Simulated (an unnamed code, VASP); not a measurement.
## Cross-check of LiF (Griceite) between VASP and the unnamed code

Wanted: the spread between two codes on one cell, functional and k mesh. The cell is taken from a series of runs on this material, whose earlier steps may have relaxed or scaled it; both programs get it as it stands.

Main program and level: unnamed code; plane waves, with VASP 6.6.1 beside it; single point at PBE.

### 1. The starting structure

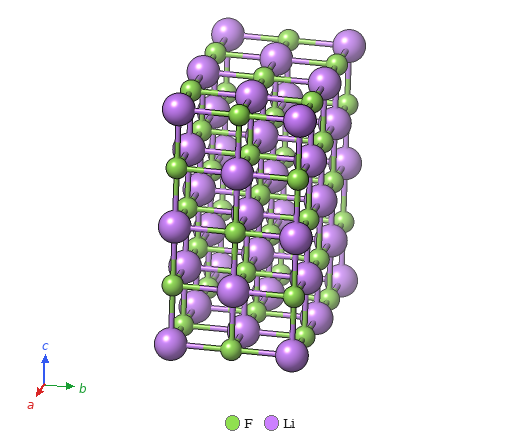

The cell as given, slightly off an axis (fluorine green, lithium purple). 2×1×2 cells are drawn. This picture shows the conventional cell, with its axes. Some periodic images of atoms are drawn too.

### 2. The unnamed code: single point, PBE

The unnamed code runs on its default PAW (the set named soft_2) files.

A single point gives forces, pressure and levels at one fixed geometry, so differences don't come from the geometry; what else differs is listed under the comparison.

input.yaml reads:

```yaml
crystal:
  lattice:
    - [0.0, 2.02444769, 2.02444769]
    - [2.02444769, 0.0, 2.02444769]
    - [2.02444769, 2.02444769, 0.0]
  atoms:
    - { symbol: F, position: [0.5, 0.5, 0.5] }
    - { symbol: Li, position: [0.0, 0.0, 0.0] }
hamiltonian:
  xc: pbe
  pseudopotentials: { kind: paw }
kpoints:
  mp_grid: { grid: [10, 10, 10] }
scf:
  occupations: { method: gaussian, width: 0.03 }
  n_extra_bands: 4
output:
  forces: true
  stress: true
  eigenvalues: true
```

Run with:

```
$ dft run input.yaml --threads 4 --pin off --max-ram 9216MiB --backend cpu --events-out ev --progress --plain --runs-dir out
```

Numbers of over 12 decimals in the logs are rounded to 6 here.

Output:

```text
scf.n_extra_bands = 4 over 5 filled bands (N_el = 10.0): the run solves 9 bands
Engine: dft, aarch64-unknown-linux-gnu
Pseudopotentials: kind: paw
Pseudopotential: F, paw, valence charge 7, recommended cutoff 420 eV (normal), F.paw
Pseudopotential: Li, paw, valence charge 3, recommended cutoff 420 eV (normal), Li.paw
Functional definition: PBE
  parameter kappa = 0.804
  parameter beta = 0.066725
  exchange = pbe_x(kappa = kappa, mu = beta*pi^2/3)
  correlation = pbe_c(beta = beta)
Crystal: 2 atoms, lattice volume = 16.594 Å³
Basis set: ecut = 420 eV, 331 PW (Γ), exchange–correlation on 40×40×40 points (8 copies of the dense FFT grid, shifted against one another)
Bands: 9, of which v1, the nominal top of the filled ones, is band 5 counted from 1 (4 counted from 0)
Symmetry: 48 space group operations
Space group: Fm-3m (ITA 225), of the structure as read, at distance tolerance 2.6e-5 Å
k-points: 47 of 1000
Non-local potential: F, projectors of the file, l = 0: 2, l = 1: 2, l = 2: 1
Non-local potential: Li, projectors of the file, l = 0: 3, l = 1: 2, l = 2: 1
PAW form: soft (Blöchl's): semilocal exchange-correlation on the pseudo side does not see the compensation charge
PAW one-centre angular grid: F, 110 points (default); XC on 64 Gauss nodes
PAW one-centre angular grid: Li, 110 points (default); XC on 64 Gauss nodes
Initial density: superposition of atomic densities (neutral atoms: chi_scale 0, normalization atom), corrected by the library's trained network
Initial wavefunctions: pseudopotential atomic-orbital guess
Functional: x = pbe(κ = 0.804, μ = 0.219515), c = pbe(β = 0.066725)
SCF iter   1: F=—  HF=-1016.169971 eV  |F-HF|=—  |Δ(HF+E_count)|=         —  Δρ=5.85e-4  dr2=1.68e-5  ethr=1.77e-3  ⟨swp⟩=5.6  Hψ=2631  notcnv=0
preconditioner: auto → none  [insulator: Δε(μ)=8.943 eV  Ē_g=22.514 eV  σ=0.030 eV  W_gap=1.00  n_scr=0 (ndim 8)  ℏωp=25.8 eV  f_vac=0.000  D(μ)=0.00/eV (n_scr^D=0)  ε∞_Penn≈2.3]
SCF iter   2: F=—  HF=-1016.170011 eV  |F-HF|=—  |Δ(HF+E_count)|=   4.04e-5  Δρ=7.41e-4  dr2=5.38e-5  ethr=1.68e-7  ⟨swp⟩=2.0  Hψ=987  notcnv=0
SCF iter   3: F=—  HF=-1016.170011 eV  |F-HF|=—  |Δ(HF+E_count)|=   9.21e-8  Δρ=3.47e-4  dr2=1.06e-5  ethr=1.68e-7  ⟨swp⟩=2.4  Hψ=573  notcnv=0
SCF iter   4: F=—  HF=-1016.170036 eV  |F-HF|=—  |Δ(HF+E_count)|=   2.45e-5  Δρ=2.26e-4  dr2=5.45e-6  ethr=1.06e-7  ⟨swp⟩=2.0  Hψ=611  notcnv=0
SCF iter   5: F=—  HF=-1016.170035 eV  |F-HF|=—  |Δ(HF+E_count)|=   1.10e-6  Δρ=1.26e-4  dr2=1.72e-6  ethr=5.45e-8  ⟨swp⟩=1.0  Hψ=423  notcnv=0
SCF iter   6: F=—  HF=-1016.170034 eV  |F-HF|=—  |Δ(HF+E_count)|=   4.48e-7  Δρ=4.84e-5  dr2=2.59e-7  ethr=1.72e-8  ⟨swp⟩=1.6  Hψ=501  notcnv=0
SCF iter   7: F=-1016.170034 eV  HF=-1016.170034 eV  |F-HF|=8.64e-9  |Δ(HF+E_count)|=   7.71e-8  Δρ=9.50e-6  dr2=1.01e-8  ethr=1.00e-9  ⟨swp⟩=2.1  Hψ=1425  notcnv=0
SCF 1 converged in 7 iterations: F = -1016.170034 eV  dr2 = 1.01e-8
  greatest PAW one-centre occupation: 1.000 electrons in one spin orbital (limit 2), on the Li atom at site 1 (counted from 0), in its partial waves of l = 0
SCF converged after 7 iterations
Free energy (F): -1016.170034 eV
Harris-Foulkes:  -1016.170034 eV  (|F-HF|=8.64e-9)
Internal energy: -1016.170034 eV  (E = F + TS)
E sigma→0 (E₀):  -1016.170034 eV
Fermi energy:    5.350302 eV
--- Per-component energies (eV) ---
  E_band       = -118.809145
  E_kinetic    = 230.413695
  E_local      = -645.432928  (includes V_loc(G=0)·N_el)
  E_nonlocal   = 40.348731
  E_hartree    = 226.316619
  E_xc         = -91.782530
  E_vxc        = -117.728351  (∫ρ·V_xc dr)
  E_paw        = -221.781358  (= ΣΔE_a)
  E_vpaw       = -79.042979  (= ΣTr[D̂ρ^β])
  E_aug_tail   = 0.002208  (compensation charges beyond the density's cutoff)
  E_ewald      = -554.254473
  E_smearing   = -0.000000  (= −TS)
  E_closure    = 0.000000  (closes the sum)
  Σ components = -1016.170034   (vs F -1016.170034, Δ=0.00e0)
--- Forces (eV/Å), atoms counted from 1 ---
  atom   1  F      0.00000000     0.00000000     0.00000000
  atom   2  Li    -0.00000000     0.00000000    -0.00000000
  max |Σ_I F_I| component: 2.82e-29 eV/Å
--- Stress (GPa, compression-positive) ---
        0.978222       0.000000       0.000000
        0.000000       0.978222       0.000000
        0.000000       0.000000       0.978222
  P = ⅓ Tr σ = 0.9782 GPa (9.782 kbar)
--- Band table (eV; the first three rows and the last of 47) ---
  k-point 0: bands = ["-40.0506", "-19.0516", "0.8740", "0.8740", "0.8740", "9.8265", "24.6245", "24.6245", "24.6245"]
  k-point 1: bands = ["-40.0454", "-19.0140", "0.5912", "0.8518", "0.8518", "10.1200", "22.0181", "23.4138", "23.4138"]
  k-point 2: bands = ["-40.0318", "-18.9131", "-0.0859", "0.7950", "0.7950", "10.7792", "19.5662", "21.9451", "21.9451"]
  k-point 46: bands = ["-39.9811", "-18.4012", "-1.4430", "-0.8418", "0.0761", "15.6851", "16.0239", "18.1698", "20.0157"]
```

It took 0.24 s on 4 threads of Arm Neoverse V2, shared host; peak memory 0.25 GiB.

Reading the cycles: dr2 is the Hartree energy of the density residual (eV), the measure of convergence; HF is the Harris–Foulkes estimate of the energy, which meets the free energy F at convergence.

The run ends at a pressure of 0.98 GPa.

### 3. VASP: single point, PBE

The same cell, functional, mesh and smearing now go to VASP, with its own data sets and cutoff.

Lines of VASP's logs that name or quote its potential files are left out.

INCAR reads:

```
SYSTEM = LiF
PREC = Accurate
ENCUT = 790
EDIFF = 1E-06
NELM = 100
ISMEAR = 0
SIGMA = 0.03
LREAL = .FALSE.
ALGO = Normal
GGA = PE
NBANDS = 11
LORBIT = 11
LWAVE = .FALSE.
LCHARG = .FALSE.
KPAR = 2
ISIF = 2
```

POSCAR reads:

```
LiF
1.0
    0.0000000000      2.0244476900      2.0244476900
    2.0244476900      0.0000000000      2.0244476900
    2.0244476900      2.0244476900      0.0000000000
F Li
1 1
Direct
    0.5000000000      0.5000000000      0.5000000000
    0.0000000000      0.0000000000      0.0000000000
```

KPOINTS reads:

```
Automatic mesh
0
Gamma
10 10 10
0 0 0
```

The projector-augmented-wave data sets are F_GW and Li_sv_GW (PBE family, release 64).

Run with:

```
$ mpirun -np 2 vasp_std
```

Output:

```text
[banner, memory and clock lines left out]
running    2 mpi-ranks, on    1 nodes
 distrk:  each k-point on    1 cores,    2 groups
 distr:  one band on    1 cores,    1 groups

 POSCAR found type information on POSCAR F Li
 POSCAR found :  2 types and       2 ions
 LDA part: xc-table for (Slater+PW92), standard interpolation
 POSCAR, INCAR and KPOINTS ok, starting setup
 FFT: planning ... GRIDC
 FFT: planning ... GRID_SOFT
 FFT: planning ... GRID
 WAVECAR not read
 entering main loop
       N       E                     dE             d eps       ncg     rms          rms(c)
DAV:   1     0.394973032235E+02    0.39497E+02   -0.65234E+03  1058   0.118E+03
DAV:   2    -0.105487063727E+02   -0.50046E+02   -0.48133E+02  1195   0.253E+02
DAV:   3    -0.119696917715E+02   -0.14210E+01   -0.14197E+01  1214   0.370E+01
DAV:   4    -0.119779927652E+02   -0.83010E-02   -0.83006E-02  1143   0.339E+00
DAV:   5    -0.119780813088E+02   -0.88544E-04   -0.88543E-04  1314   0.337E-01    0.715E+00
DAV:   6    -0.114201961997E+02    0.55789E+00   -0.27489E+00  1166   0.115E+01    0.492E+00
DAV:   7    -0.114188532957E+02    0.13429E-02   -0.16243E-02  1181   0.138E+00    0.310E+00
DAV:   8    -0.114221578869E+02   -0.33046E-02   -0.17234E-02  1142   0.172E+00    0.264E-01
DAV:   9    -0.114220482460E+02    0.10964E-03   -0.33591E-04  1254   0.197E-01    0.554E-02
DAV:  10    -0.114221749182E+02   -0.12667E-03   -0.16943E-04  1159   0.122E-01    0.130E-02
DAV:  11    -0.114221733044E+02    0.16138E-05   -0.55937E-06  1256   0.200E-02    0.916E-03
DAV:  12    -0.114221734470E+02   -0.14254E-06   -0.43020E-07  1168   0.745E-03
   1 F= -.11422173E+02 E0= -.11422173E+02  d E =-.242208E-37
```

Hardware: 2 MPI ranks of Intel Xeon Platinum 8259CL at 2.50GHz (Skylake/Cascade Lake), shared host.

Parts of OUTCAR (step 3):

```text
ion  position               nearest neighbor table
   1  0.500  0.500  0.500-
   2  0.000  0.000  0.000-

  LATTYP: Found a face centered cubic cell.
 ALAT       =     4.0488953800

 Subroutine GETGRP returns: Found 48 space group operations
 (whereof 48 operations were pure point group operations)

The static configuration has the point symmetry O_h .

 Found     47 irreducible k-points:

   k-points           NKPTS =     47   k-points in BZ     NKDIM =     47   number of bands    NBANDS=     11

   dimension x,y,z NGX =    28 NGY =   28 NGZ =   28
   dimension x,y,z NGXF=    56 NGYF=   56 NGZF=   56

   ENCUT  =  790.0 eV  58.06 Ry    7.62 a.u.   6.56  6.56  6.56*2*pi/ulx,y,z

   NELECT =      10.0000    total number of electrons

 k-points in reciprocal lattice and weights: Automatic mesh
   0.00000000  0.00000000  0.00000000       0.001
   0.10000000  0.00000000  0.00000000       0.008
   0.20000000  0.00000000  0.00000000       0.008
   0.30000000  0.00000000  0.00000000       0.008
   0.40000000  0.00000000  0.00000000       0.008
   0.50000000  0.00000000  0.00000000       0.004
   0.10000000  0.10000000  0.00000000       0.006
   0.20000000  0.10000000  0.00000000       0.024
   0.30000000  0.10000000  0.00000000       0.024
[...]
-0.30000000  0.40000000  0.20000000       0.024
  -0.30000000  0.50000000  0.20000000       0.012

 average (electrostatic) potential at core
       1-112.4830       2 -37.9657

 E-fermi :  -0.8842

 k-point     1 :       0.0000    0.0000    0.0000
  band No.  band energies     occupation
      1     -42.0636      2.00000
      2     -21.0745      2.00000
      3      -1.1479      2.00000
      4      -1.1479      2.00000
      5      -1.1479      2.00000
      6       7.7778      0.00000
      7      22.5921      0.00000
      8      22.5921      0.00000
      9      22.5925      0.00000
     10      23.0263      0.00000
    ...

 k-point     2 :       0.1000    0.0000    0.0000
  band No.  band energies     occupation
      1     -42.0583      2.00000
      2     -21.0370      2.00000
      3      -1.4314      2.00000
      4      -1.1703      2.00000
      5      -1.1703      2.00000
      6       8.0721      0.00000
      7      19.9807      0.00000
      8      21.3757      0.00000
      9      21.3757      0.00000
     10      24.0437      0.00000
    ...

 k-point     3 :       0.2000    0.0000    0.0000
  band No.  band energies     occupation
      1     -42.0444      2.00000
      2     -20.9364      2.00000
      3      -2.1093      2.00000
      4      -1.2274      2.00000
      5      -1.2274      2.00000
      6       8.7331      0.00000
      7      17.5280      0.00000
      8      19.9034      0.00000
      9      19.9034      0.00000
     10      25.0292      0.00000
    ...

  Total        0.0202643      0.0202643      0.0202643      0.0000000      0.0000000      0.0000000
  in kB        1.9565552      1.9565552      1.9565552      0.0000000      0.0000000      0.0000000
  external PRESSURE =       1.9565552 kB  Pullay stress =       0.0000000 kB

  energy-cutoff  :      790.00
  volume of cell :       16.59
      direct lattice vectors                 reciprocal lattice vectors
     0.000000000  2.024447690  2.024447690    -0.246980943  0.246980943  0.246980943
     2.024447690  0.000000000  2.024447690     0.246980943 -0.246980943  0.246980943
     2.024447690  2.024447690  0.000000000     0.246980943  0.246980943 -0.246980943

 POSITION                                       TOTAL-FORCE (eV/Angst)
 -----------------------------------------------------------------------------------
      2.02445      2.02445      2.02445        -0.000000     -0.000000      0.000000
      0.00000      0.00000      0.00000         0.000000      0.000000     -0.000000
 -----------------------------------------------------------------------------------
    total drift:                                0.000000      0.000000      0.000000

  FREE ENERGIE OF THE ION-ELECTRON SYSTEM (eV)
  ---------------------------------------------------
  free  energy   TOTEN  =       -11.4221734470 eV

  energy  without entropy=      -11.4221734470  energy(sigma->0) =      -11.42217345

 total charge
# of ion       s       p       d       tot
------------------------------------------
    1        1.658   4.190   0.000   5.848
    2        1.989   0.052   0.002   2.043
--------------------------------------------------
tot          3.647   4.242   0.002   7.891

[... 3 further parts left out ...]
```

The run ends at a pressure of 0.20 GPa.

### 4. Differences

Known differences besides the PAW data sets themselves: the cutoff is 420 eV in the unnamed code and 790 eV in VASP; VASP leaves aspherical gradient terms in its spheres out (LASPH is not set), the unnamed code keeps them. Total energies have different zeros and are not compared.

Both answers:

| quantity | unnamed code | VASP | difference |
| --- | --- | --- | --- |
| pressure (GPa) | 0.98 | 0.20 | +0.78 |
| gap on the k mesh (eV) | 8.952 | 8.926 | +0.027 |

The unnamed code's pressure holds a Pulay correction of 0.68 GPa; VASP's holds none.

### 5. What moves the difference

How far does this hang on the set-up? Further runs change one program's set-up at a time, as the table lists.

| run | difference in gap on the k mesh (eV) |
| --- | --- |
| as above | 0.027 |
| VASP with the data sets F_h and Li_sv and a cutoff of 1240 eV | 0.016 |

### 6. Results

| Property | Result |
| --- | --- |
| difference in gap on the k mesh (single point, PBE) | 0.027 eV |
| difference in pressure (single point, PBE) | 0.78 GPa |

**Reading.** The difference in pressure is 0.78 GPa (single point, PBE), within the 1 GPa picked in this series as the mark of a large difference. For single point, PBE: VASP with the data sets F_h and Li_sv and a cutoff of 1240 eV cuts the difference in gap on the k mesh from 0.027 to 0.016 eV; whether that points to the cause isn't shown. How closely two codes agree says nothing of how well the functional describes the real material.

[Lines on the potential files, build, host, timing and source positions are cut from VASP's logs without a mark.]

[Logs are printed without paths, hosts, clocks, repeated set-up lines and the standing remarks that a program may print on its own settings, such as how far it seeks lower states.]

[Hosts, paths, dates, database ids (printed as entryN), source tags and the programs' standing remarks are cut or masked in the printed files.]
